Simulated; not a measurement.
Single-point calculation of YbYGa4Ni2 (part 1 of 2)

The run: single-point calculation of YbYGa4Ni2 (24 atoms in the cell). Method and program: DFT PBE, scalar-relativistic, plane waves, PAW, spin-polarised.

The structure derives from a Materials Project entry. It belongs to a series of runs on one base structure; here: search for the state of the open shells. Figures and captions count atoms from 1; the log counts them from 0 in places.

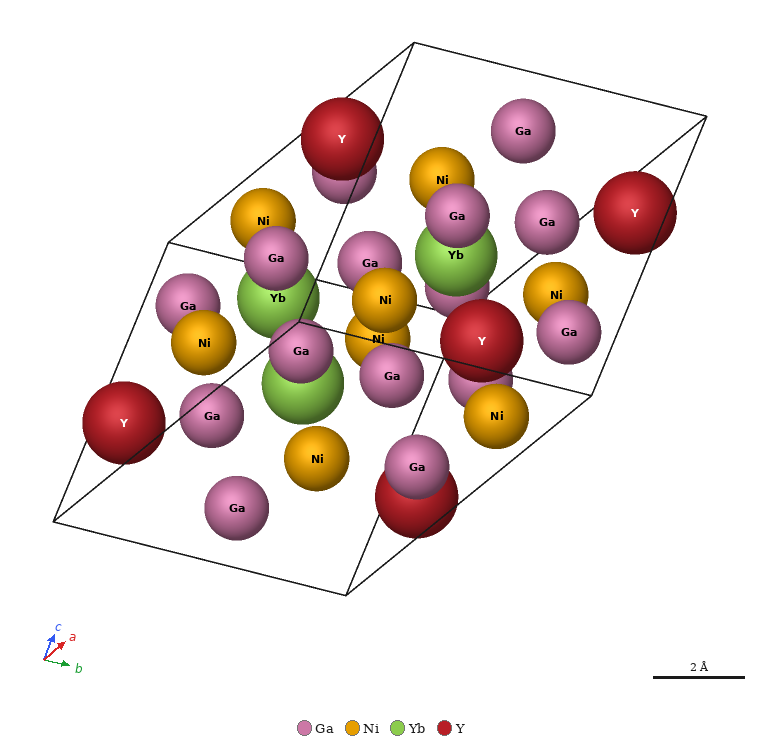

**Figure 1.** The input geometry (spheres-only view of the cell of the calculation, seen at an oblique angle). An atom can appear more than once, as a periodic image.

**Results in brief**

- outcome: converged
- electrons treated: 369
- free energy: −133378.7286 eV
- Fermi energy: 13.245 eV
- gap on the k-point mesh: 0.13 eV
- net moment of the cell: 2.99 μB
- integrated absolute moment: 3.05 μB
- largest force (length of the vector): 0.732 eV/Å
- hardware: 8 threads of Arm Neoverse V1, 24 GiB of memory available, shared host
- wall time: 12 s (CPU time 82 s)
- peak memory: 1 GiB

**Notes**

The k-point mesh is coarse (a preliminary or cheap run), so energies and forces are approximate. The electronic state found may not be the lowest one. Warnings of the run: the state was not tested for a lower one. So coarse a mesh can miss the band edges, so the true gap of this method can be much smaller, or zero.

**The input**
```yaml
crystal:
  lattice:
    - [6.1103602776, 5.0870080608, 0.0]
    - [6.1103602776, -5.0870080608, 0.0]
    - [4.0735735184, 0.0, -6.7951053004]
  atoms:
    - { symbol: Ga, position: [0.9644563882, 0.6591961796, 0.5559454094] }
    - { symbol: Ga, position: [0.2951696522, 0.9922765933, 0.5603313166] }
    - { symbol: Ga, position: [0.6360255717, 0.328473839, 0.5573414564] }
    - { symbol: Ga, position: [0.6927129692, 0.0040503492, 0.4481972882] }
    - { symbol: Ga, position: [0.0311065438, 0.3394774068, 0.4475142318] }
    - { symbol: Ga, position: [0.3640982546, 0.6771340351, 0.4420570904] }
    - { symbol: Ga, position: [0.8375728154, 0.5329199404, 0.9400287374] }
    - { symbol: Ga, position: [0.1736718775, 0.8619505353, 0.9460224065] }
    - { symbol: Ga, position: [0.5052829559, 0.1991726921, 0.9442498056] }
    - { symbol: Ga, position: [0.8294332115, 0.1301006595, 0.0521759912] }
    - { symbol: Ga, position: [0.1649906664, 0.4672352817, 0.0541541658] }
    - { symbol: Ga, position: [0.4980972659, 0.8042106177, 0.0521206687] }
    - { symbol: Ni, position: [0.4630095966, 0.0314515086, 0.7547327835] }
    - { symbol: Ni, position: [0.7951667871, 0.3647853681, 0.7519987889] }
    - { symbol: Ni, position: [0.1340135168, 0.7030379841, 0.7448557883] }
    - { symbol: Ni, position: [0.2002639071, 0.6336446497, 0.2503165305] }
    - { symbol: Ni, position: [0.5339906516, 0.9672816574, 0.2506987935] }
    - { symbol: Ni, position: [0.8707538836, 0.30301818, 0.249427686] }
    - { symbol: Yb, position: [0.1895763164, 0.3154221937, 0.7490699715], spin: 1.0 }
    - { symbol: Yb, position: [0.5221524088, 0.6430929228, 0.750501488], spin: 1.0 }
    - { symbol: "Y", position: [0.8567549367, 0.9738800029, 0.7499667618] }
    - { symbol: Yb, position: [0.4746390357, 0.3565235739, 0.2499632645], spin: 1.0 }
    - { symbol: "Y", position: [0.8122872661, 0.6850737646, 0.2477068106] }
    - { symbol: "Y", position: [0.1470614737, 0.0186250135, 0.2534065087] }
basis:
  ecutwfc: 420
kpoints:
  mp_grid: { grid: [1, 1, 1], shift: [0.0, 0.0, 0.0] }
hamiltonian:
  xc: pbe
scf:
  occupations: { method: gaussian, width: 0.05 }
output:
  forces: true
  stress: true
  eigenvalues: true
  populations: true
  hubbard: { sites: [{ species: Yb, l: f }] }
magnetization:
  spin_polarized: true
```

Command:
```bash
dft run input.yaml --threads 8 --pin off --max-ram 14336MiB --backend cpu --events-out ev --progress --plain --runs-dir out
```

**Log**
```
Warning: where an SCF of this run starts from atoms to list the orders of its open shells, Yb (sites 18, 19, 21, from 0) starts with 0.44 μB on its 4f shell and 0.44 μB on its 5d shell, in the place of the 1.00 μB that the deck gives it: its open shells can hold no more by Hund's first rule. To start from spheres of the given moment, type scf.initial_density.shell_occupations: []
Yb: projections on atomic orbitals take those of the free atom [Kr 4d10] 4f14 5s2 5p6 5d0 6s2, of charge +0.00 (hamiltonian.pseudopotentials.projection_atoms); the dataset's partial waves leave at most 1.5e-4 of an orbital's norm unspanned inside its sphere
Engine: dft, aarch64-unknown-linux-gnu
Pseudopotentials: kind: paw
Pseudopotential: Ga, paw, valence charge 13, recommended cutoff 420 eV (normal), Ga.paw
Pseudopotential: Ni, paw, valence charge 18, recommended cutoff 420 eV (normal), Ni.paw
Pseudopotential: Yb, paw, valence charge 24, recommended cutoff 420 eV (normal), Yb.paw
Pseudopotential: Y, paw, valence charge 11, recommended cutoff 420 eV (normal), Y.paw
Functional definition: PBE
  parameter kappa = 0.804
  parameter beta = 0.06672455060314922
  exchange = pbe_x(kappa = kappa, mu = beta*pi^2/3)
  correlation = pbe_c(beta = beta)
Crystal: 24 atoms, lattice volume = 422.431 Å³
Basis set: ecut = 420 eV, 8271 PW (Γ), exchange–correlation on 108×108×108 points (8 copies of the dense FFT grid, shifted against one another)
Bands: 224, of which v1, the nominal top of the filled ones, is band 185 counted from 1 (184 counted from 0)
Symmetry: 1 space group operations
Space group: P1 (ITA 1), of the structure as read, at distance tolerance 7.5e-5 Å
Magnetic group: BNS 1.1 (UNI 1), of the structure as read, at distance tolerance 7.5e-5 Å
k-points: 1
Non-local potential: Ga, projectors of the file, l = 0: 2, l = 1: 2, l = 2: 3, l = 3: 1
Non-local potential: Ni, projectors of the file, l = 0: 3, l = 1: 2, l = 2: 3, l = 3: 1
Non-local potential: Yb, projectors of the file, l = 0: 3, l = 1: 2, l = 2: 2, l = 3: 3
Non-local potential: Y, projectors of the file, l = 0: 3, l = 1: 2, l = 2: 2, l = 3: 1
PAW form: soft (Blöchl's): semilocal exchange-correlation on the pseudo side does not see the compensation charge
PAW one-centre angular grid: Ga, 590 points (default); XC on 64 Gauss nodes
PAW one-centre angular grid: Ni, 590 points (default); XC on 64 Gauss nodes
PAW one-centre angular grid: Yb, 590 points (default); XC on 64 Gauss nodes
PAW one-centre angular grid: Y, 590 points (default); XC on 64 Gauss nodes
Initial density: superposition of atomic densities (chi_scale 0.1, normalization cell, long waves kept (reshape's long-wave potential 0.06 eV rms))
Starting moments: Σ|m| = 3 μB on 3 of 24 sites
Initial wavefunctions: pseudopotential atomic-orbital guess
Functional: x = pbe(κ = 0.804, μ = 0.2195149727645171), c = pbe(β = 0.06672455060314922)
SCF iter   1: F=—  HF=-133375.997622 eV  |F-HF|=—  |Δ(HF+E_count)|=         —  Δρ=3.40e-2 (↑3.40e-2 ↓2.49e-2)  dr2=3.29e1  dr2_m=3.24e-1  M=0.996 μB ∫|m|=1.288 μB  β_m=0.30  ethr=3.10e-3  ⟨swp⟩=6.0  Hψ=1965  notcnv=0
Mixer restart at iter 1: flushing history
preconditioner: auto → Resta (q_TF=auto, 2.667 Å⁻¹)  ε∞=8.2  [insulator: Δε(μ)=0.094 eV  Ē_g=11.866 eV  σ=0.050 eV  W_gap=0.80  n_scr=138 (ndim 8)  ℏωp=31.8 eV  f_vac=0.000  D(μ)=14.95/eV (n_scr^D=116)  ε∞_Penn≈8.2]
spin=Collinear: Resta preconditioning applied to the charge; magnetization (m = ρ↑ − ρ↓) channel mixes plain (no charge-response kernel on spin).
SCF iter   2: F=—  HF=-133372.892630 eV  |F-HF|=—  |Δ(HF+E_count)|=    3.10e0  Δρ=2.12e-2 (↑2.12e-2 ↓1.89e-2)  dr2=1.34e1  dr2_m=1.54e-1  M=1.004 μB ∫|m|=1.273 μB  β_m=0.37  ethr=3.10e-3  ⟨swp⟩=5.0  Hψ=964  notcnv=0  defer=60
SCF iter   3: F=—  HF=-133376.612873 eV  |F-HF|=—  |Δ(HF+E_count)|=    3.72e0  Δρ=1.32e-2 (↑1.32e-2 ↓9.94e-3)  dr2=4.73e0  dr2_m=5.70e-2  M=1.064 μB ∫|m|=1.255 μB  β_m=0.52  ethr=3.10e-3  ⟨swp⟩=3.0  Hψ=650  notcnv=0  defer=60
SCF iter   4: F=—  HF=-133378.489246 eV  |F-HF|=—  |Δ(HF+E_count)|=    1.88e0  Δρ=1.90e-2 (↑1.90e-2 ↓7.32e-3)  dr2=3.16e0  dr2_m=2.17e-1  M=2.561 μB ∫|m|=2.586 μB  β_m=0.55  ethr=1.28e-3  ⟨swp⟩=3.0  Hψ=634  notcnv=0  defer=60
SCF iter   5: F=—  HF=-133378.555029 eV  |F-HF|=—  |Δ(HF+E_count)|=   6.58e-2  Δρ=7.50e-3 (↑4.97e-3 ↓7.50e-3)  dr2=3.18e-1  dr2_m=5.84e-2  M=2.916 μB ∫|m|=2.959 μB  β_m=0.58  ethr=8.58e-4  ⟨swp⟩=3.0  Hψ=902  notcnv=0  defer=60
SCF iter   6: F=—  HF=-133378.760131 eV  |F-HF|=—  |Δ(HF+E_count)|=   2.05e-1  Δρ=4.97e-3 (↑4.97e-3 ↓2.66e-3)  dr2=2.02e-1  dr2_m=1.43e-2  M=2.983 μB ∫|m|=3.039 μB  β_m=0.50  ethr=8.63e-5  ⟨swp⟩=3.0  Hψ=904  notcnv=0  defer=60
SCF iter   7: F=—  HF=-133378.646371 eV  |F-HF|=—  |Δ(HF+E_count)|=   1.14e-1  Δρ=4.82e-3 (↑2.36e-3 ↓4.82e-3)  dr2=1.40e-1  dr2_m=1.45e-2  M=2.990 μB ∫|m|=3.057 μB  β_m=0.72  ethr=5.47e-5  ⟨swp⟩=3.0  Hψ=953  notcnv=0  defer=60
SCF iter   8: F=—  HF=-133378.713901 eV  |F-HF|=—  |Δ(HF+E_count)|=   6.75e-2  Δρ=2.64e-3 (↑1.14e-3 ↓2.64e-3)  dr2=3.69e-2  dr2_m=5.42e-3  M=2.989 μB ∫|m|=3.059 μB  β_m=0.69  ethr=3.79e-5  ⟨swp⟩=2.0  Hψ=823  notcnv=0  defer=60
SCF iter   9: F=—  HF=-133378.733892 eV  |F-HF|=—  |Δ(HF+E_count)|=   2.00e-2  Δρ=2.83e-3 (↑2.70e-3 ↓2.83e-3)  dr2=8.80e-2  dr2_m=5.99e-4  M=2.992 μB ∫|m|=3.067 μB  β_m=0.56  ethr=1.00e-5  ⟨swp⟩=3.0  Hψ=911  notcnv=0  defer=60
SCF iter  10: F=—  HF=-133378.726685 eV  |F-HF|=—  |Δ(HF+E_count)|=   7.21e-3  Δρ=8.16e-4 (↑8.16e-4 ↓7.65e-4)  dr2=6.91e-3  dr2_m=3.12e-4  M=2.992 μB ∫|m|=3.069 μB  β_m=0.61  ethr=1.00e-5  ⟨swp⟩=2.0  Hψ=831  notcnv=0  defer=60
SCF iter  11: F=—  HF=-133378.728621 eV  |F-HF|=—  |Δ(HF+E_count)|=   1.94e-3  Δρ=6.37e-4 (↑6.25e-4 ↓6.37e-4)  dr2=4.81e-3  dr2_m=6.98e-5  M=2.993 μB ∫|m|=3.071 μB  β_m=0.66  ethr=1.87e-6  ⟨swp⟩=2.0  Hψ=814  notcnv=0  defer=60
SCF iter  12: F=—  HF=-133378.728502 eV  |F-HF|=—  |Δ(HF+E_count)|=   1.19e-4  Δρ=6.04e-4 (↑6.04e-4 ↓5.21e-4)  dr2=3.85e-3  dr2_m=1.42e-5  M=2.994 μB ∫|m|=3.073 μB  β_m=0.52  ethr=1.30e-6  ⟨swp⟩=2.0  Hψ=822  notcnv=0  defer=60
SCF iter  13: F=—  HF=-133378.728547 eV  |F-HF|=—  |Δ(HF+E_count)|=   4.49e-5  Δρ=3.89e-4 (↑3.89e-4 ↓3.60e-4)  dr2=1.74e-3  dr2_m=2.56e-6  M=2.994 μB ∫|m|=3.072 μB  β_m=0.58  ethr=1.04e-6  ⟨swp⟩=2.0  Hψ=527  notcnv=0  defer=60
SCF iter  14: F=—  HF=-133378.728580 eV  |F-HF|=—  |Δ(HF+E_count)|=   3.29e-5  Δρ=1.32e-4 (↑1.32e-4 ↓1.19e-4)  dr2=2.06e-4  dr2_m=7.59e-7  M=2.994 μB ∫|m|=3.072 μB  β_m=0.57  ethr=4.72e-7  ⟨swp⟩=2.0  Hψ=815  notcnv=0  defer=60
SCF iter  15: F=—  HF=-133378.728578 eV  |F-HF|=—  |Δ(HF+E_count)|=   2.08e-6  Δρ=6.82e-5 (↑4.40e-5 ↓6.82e-5)  dr2=3.88e-5  dr2_m=1.12e-6  M=2.994 μB ∫|m|=3.072 μB  β_m=0.44  ethr=5.58e-8  ⟨swp⟩=2.0  Hψ=792  notcnv=0  defer=60
SCF iter  16: F=—  HF=-133378.728579 eV  |F-HF|=—  |Δ(HF+E_count)|=   9.84e-7  Δρ=1.55e-5 (↑1.52e-5 ↓1.55e-5)  dr2=2.28e-6  dr2_m=1.83e-7  M=2.994 μB ∫|m|=3.072 μB  β_m=0.60  ethr=1.05e-8  ⟨swp⟩=3.0  Hψ=823  notcnv=0  defer=60
SCF iter  17: F=—  HF=-133378.728582 eV  |F-HF|=—  |Δ(HF+E_count)|=   2.98e-6  Δρ=1.30e-5 (↑1.12e-5 ↓1.30e-5)  dr2=1.97e-6  dr2_m=2.52e-8  M=2.994 μB ∫|m|=3.072 μB  β_m=0.53  ethr=6.19e-10  ⟨swp⟩=2.0  Hψ=817  notcnv=0  defer=60
SCF iter  18: F=—  HF=-133378.728582 eV  |F-HF|=—  |Δ(HF+E_count)|=   3.90e-7  Δρ=9.18e-6 (↑7.76e-6 ↓9.18e-6)  dr2=9.36e-7  dr2_m=1.09e-8  M=2.994 μB ∫|m|=3.072 μB  β_m=0.42  ethr=5.34e-10  ⟨swp⟩=2.0  Hψ=817  notcnv=0  defer=60
SCF iter  19: F=—  HF=-133378.728582 eV  |F-HF|=—  |Δ(HF+E_count)|=   6.06e-8  Δρ=3.42e-6 (↑1.73e-6 ↓3.42e-6)  dr2=9.00e-8  dr2_m=1.13e-8  M=2.994 μB ∫|m|=3.072 μB  β_m=0.59  ethr=2.54e-10  ⟨swp⟩=2.0  Hψ=801  notcnv=0  defer=60
SCF iter  20: F=—  HF=-133378.728582 eV  |F-HF|=—  |Δ(HF+E_count)|=   2.91e-8  Δρ=2.57e-6 (↑2.57e-6 ↓2.30e-6)  dr2=6.00e-8  dr2_m=3.63e-9  M=2.994 μB ∫|m|=3.072 μB  β_m=0.59  ethr=2.44e-11  ⟨swp⟩=2.0  Hψ=820  notcnv=0  defer=60
SCF iter  21: F=—  HF=-133378.728582 eV  |F-HF|=—  |Δ(HF+E_count)|=   2.94e-9  Δρ=1.30e-6 (↑9.92e-7 ↓1.30e-6)  dr2=1.56e-8  dr2_m=8.64e-10  M=2.994 μB ∫|m|=3.072 μB  β_m=0.59  ethr=1.62e-11  ⟨swp⟩=2.0  Hψ=814  notcnv=0  defer=60
SCF iter  22: F=—  HF=-133378.728582 eV  |F-HF|=—  |Δ(HF+E_count)|=  9.02e-10  Δρ=9.03e-7 (↑6.61e-7 ↓9.03e-7)  dr2=6.97e-9  dr2_m=3.53e-10  M=2.994 μB ∫|m|=3.072 μB  β_m=0.57  ethr=4.23e-12  ⟨swp⟩=2.0  Hψ=809  notcnv=0  defer=60
iter 23 did not close the SCF: its close was put off for a magnetic moment that had not settled (scf_convergence_deferred on its scf_iter line)
SCF iter  23: F=-133378.728582 eV  HF=-133378.728582 eV  |F-HF|=5.25e-8  |Δ(HF+E_count)|=   1.98e-9  Δρ=2.57e-6 (↑7.09e-7 ↓2.57e-6)  dr2=4.51e-8  dr2_m=4.89e-9  M=2.994 μB ∫|m|=3.072 μB  β_m=0.64  ethr=1.89e-12  ⟨swp⟩=13.0  Hψ=2975  notcnv=0
iter 24 did not close the SCF: its close was put off for a magnetic moment that had not settled (scf_convergence_deferred on its scf_iter line)
SCF iter  24: F=-133378.728582 eV  HF=-133378.728582 eV  |F-HF|=1.05e-7  |Δ(HF+E_count)|=   1.51e-9  Δρ=3.52e-6 (↑6.87e-7 ↓3.52e-6)  dr2=8.13e-8  dr2_m=8.35e-9  M=2.994 μB ∫|m|=3.072 μB  β_m=0.50  ethr=1.89e-12  ⟨swp⟩=2.0  Hψ=1365  notcnv=0
SCF iter  25: F=-133378.728582 eV  HF=-133378.728582 eV  |F-HF|=3.32e-9  |Δ(HF+E_count)|=   3.14e-9  Δρ=5.92e-7 (↑1.80e-7 ↓5.92e-7)  dr2=2.51e-9  dr2_m=1.82e-10  M=2.994 μB ∫|m|=3.072 μB  ethr=1.89e-12  ⟨swp⟩=2.0  Hψ=1423  notcnv=0
SCF 1 converged in 25 iterations: F = -133378.728582 eV  dr2 = 2.51e-9
  greatest PAW one-centre occupation: 1.001 electrons in one spin orbital (limit 2), on the Ni atom at site 17 (counted from 0), in its partial waves of l = 1
```

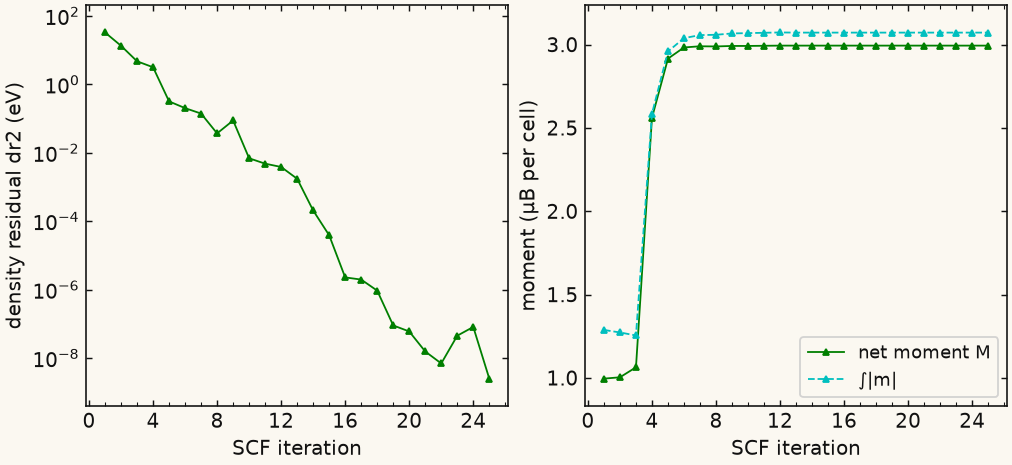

**Figure 2.** Convergence of the self-consistent field: density residual dr2 and magnetic moment against the SCF iteration. The residual falls unevenly and jumps up by a factor of two or more 2 times on the way down. The net moment goes from 1.0 to 3.0 μB per cell.

```
SCF converged after 25 iterations
Magnetization: 2.9939 μB (185.9969 up, 183.0031 down)
Absolute magnetization: 3.0546 μB (∫|ρ↑−ρ↓|, with the PAW one-centre terms)
Spin contamination: 0.0064 ħ² per cell (⟨S²⟩ above its minimum at these occupations)
Per-site moments (μB) at R_I (Å): [(0.018207287152596868, 1.0173174061080994), (0.02062692702010949, 1.0102713428963048), (0.02807447331552132, 1.0178903214169057), (0.01868588838573994, 1.0145642209862222), (0.02870735308802701, 1.0145420451549874), (0.02455320803592191, 1.0044587583669964), (0.022877810608248186, 1.028320376176223), (0.01953637969104003, 1.0067724600712429), (0.027933544185741097, 1.018268288673637), (0.018987639784492135, 1.0131370768388133), (0.02922514574782144, 1.0289045862876387), (0.026303353494448876, 0.9990469930750355), (0.12118627844968216, 0.9990469930750355), (0.12901246378987047, 1.0131370768388133), (0.1620509510251836, 1.0044587583669964), (0.12022792373882915, 1.0067724600712429), (0.1675682366124403, 1.018268288673637), (0.16589806365773896, 1.0213143936462186), (0.1732872834489255, 1.1698832297297537), (0.17201377099875, 1.1569471472925683), (0.0818549953560253, 1.150243494435823), (0.17327556281321177, 1.1572793981890583), (0.08789686286056676, 1.1762816110866199), (0.08448471933465156, 1.1767018653131087)]
Free energy (F): -133378.728582 eV
Harris-Foulkes:  -133378.728582 eV  (|F-HF|=3.32e-9)
Internal energy: -133378.722359 eV  (E = F + TS)
E sigma→0 (E₀):  -133378.725471 eV
Entropy (-TS):   -0.006223 eV (-0.259 meV/atom)
Fermi energy:    13.244846 eV
--- Per-component energies (eV) ---
  E_band       = -2166.827961
  E_kinetic    = 5103.210146
  E_local      = -67504.930494  (includes V_loc(G=0)·N_el)
  E_nonlocal   = 10676.418809
  E_hartree    = 30008.475476
  E_xc         = -2367.848168
  E_vxc        = -2585.837789  (∫ρ·V_xc dr)
  E_paw        = -64165.805227  (= ΣΔE_a)
  E_vpaw       = -7872.643882  (= ΣTr[D̂ρ^β])
  E_aug_tail   = 0.001604  (compensation charges beyond the density's cutoff)
  E_ewald      = -45128.244505
  E_smearing   = -0.006223  (= −TS)
  E_closure    = 0.000000  (closes the sum)
  Σ components = -133378.728582   (vs F -133378.728582, Δ=0.00e0)
```
